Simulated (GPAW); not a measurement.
Consider GaP (R-3m).

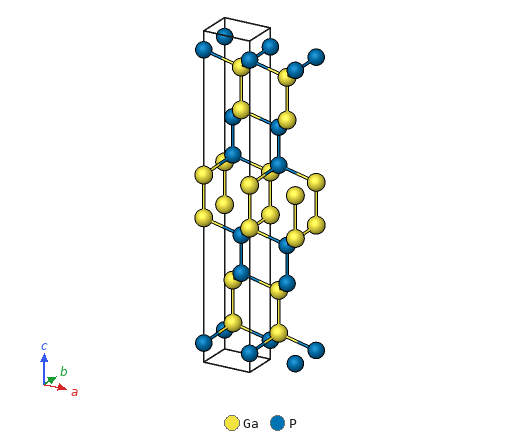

The structure (gallium yellow, phosphorus blue). Bonds to atoms that aren't drawn are left out. 2×1×1 conventional cells are drawn. Some periodic images of atoms are drawn too.

```
Ga P
1.0
     1.94302    1.12180    6.43081
    -1.94302    1.12180    6.43081
     0.00000   -2.24360    6.43081
Ga P
2 2
Direct
  0.56463 0.56463 0.56463
  0.43537 0.43537 0.43537
  0.94261 0.94261 0.94261
  0.05739 0.05739 0.05739
```

Absorber: atom 3, with 1 P at 2.21 Å and 3 Ga at 2.40 Å (distorted tetrahedral, site symmetry 3m). Method: GPAW, LDA, full core hole (charged cell), 12-atom cell with 6.7 Å between holes, 5×5×4 k points, dipole transitions, Gaussian full width 0.9 eV up to 4 eV, rising linearly to 3.5 eV at 25 eV.

**Question.** Predict the near-edge structure at the P K edge.

Main maxima up to 24 eV above the zero (height): 1.2 eV (1.90), 3.5 eV (1.81), 11.8 eV (0.98) and 19.0 eV (0.79). A K edge sees empty p states on the absorber. The total-energy difference plus the lowest empty eigenvalue puts the zero at 2147.17 eV. One term is added: -15.84 eV, since the hole is spin-paired here and a spin-polarised one costs that much less in the free atom (computed apart). The photon energy is then 2131.33 eV. The functional and the charged cell's background leave an error in such absolute values: in the free atom LDA prices this hole 8.5 eV below PBE (computed apart), and PBE is itself good to a few eV.

The P K spectrum (energy from the lowest empty level; intensity scaled to a mean of 1 over the first 20 eV; polarised curves are means over the symmetry-equivalent atoms):

| E (eV) | isotropic | ε ⊥ c | ε ∥ c |
| --- | --- | --- | --- |
| -2.0 | 0.00 | 0.00 | 0.00 |
| -0.5 | 0.03 | 0.01 | 0.09 |
| 1.0 | 1.86 | 1.23 | 3.12 |
| 2.5 | 1.37 | 1.21 | 1.69 |
| 4.0 | 1.60 | 1.62 | 1.55 |
| 5.5 | 0.96 | 1.10 | 0.69 |
| 7.0 | 0.96 | 1.09 | 0.71 |
| 8.5 | 0.95 | 0.95 | 0.94 |
| 10.0 | 0.91 | 0.85 | 1.04 |
| 11.5 | 0.98 | 0.94 | 1.05 |
| 13.0 | 0.84 | 0.85 | 0.83 |
| 14.5 | 0.66 | 0.70 | 0.59 |
| 16.0 | 0.69 | 0.69 | 0.69 |
| 17.5 | 0.74 | 0.72 | 0.80 |
| 19.0 | 0.79 | 0.73 | 0.89 |
| 20.5 | 0.73 | 0.68 | 0.83 |
| 22.0 | 0.68 | 0.64 | 0.76 |
| 23.5 | 0.76 | 0.73 | 0.82 |
| 25.0 | 0.81 | 0.78 | 0.85 |
| 26.5 | 0.76 | 0.74 | 0.80 |
| 28.0 | 0.68 | 0.68 | 0.68 |

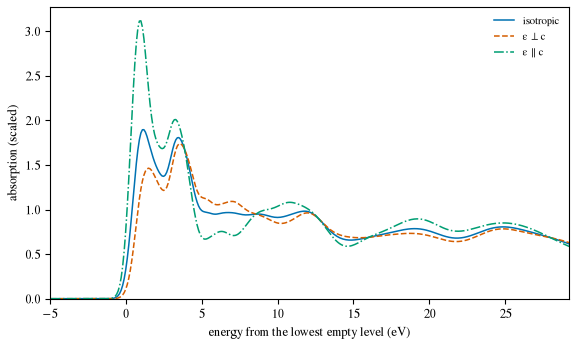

The P K edge.

The mesh is coarse (0.24 Å⁻¹ between points), so small maxima may be mesh ripples. The structure is a computed Materials Project entry and may be a hypothetical form.

Run times and hardware (GPAW, LDA, GaP, cutoff 430 eV), all on 4 MPI ranks of Intel Xeon 6975P-C (Granite Rapids), shared host:

| run | atoms | k-mesh | spectrum's k-mesh | empty bands | core hole | wall time |
| --- | --- | --- | --- | --- | --- | --- |
| SCF | 4 | 8×8×8 | – | – | – | 27 s |
| core-level spectrum | 12 | 3×3×3 | 5×5×4 | 153 | FCH | 2.1 min |

[Banner, clock and machine lines of the logs are left out without a mark of their own.]

[Logs are printed without paths, hosts, clocks, repeated set-up lines and the standing remarks that a program may print on its own settings, such as how far it seeks lower states.]

[Hosts, paths, dates, database ids (printed as entryN), source tags and the programs' standing remarks are cut or masked in the printed files.]

[Lists of maxima count a maximum above −3 eV only where it reaches 4 % of the highest in the window and stands out from its surroundings by 2 % of it (1.5 % where it reaches 55 %); shoulders and weaker maxima are passed over, and of the rest the first, up to two pre-edge ones and the few strongest are named.]
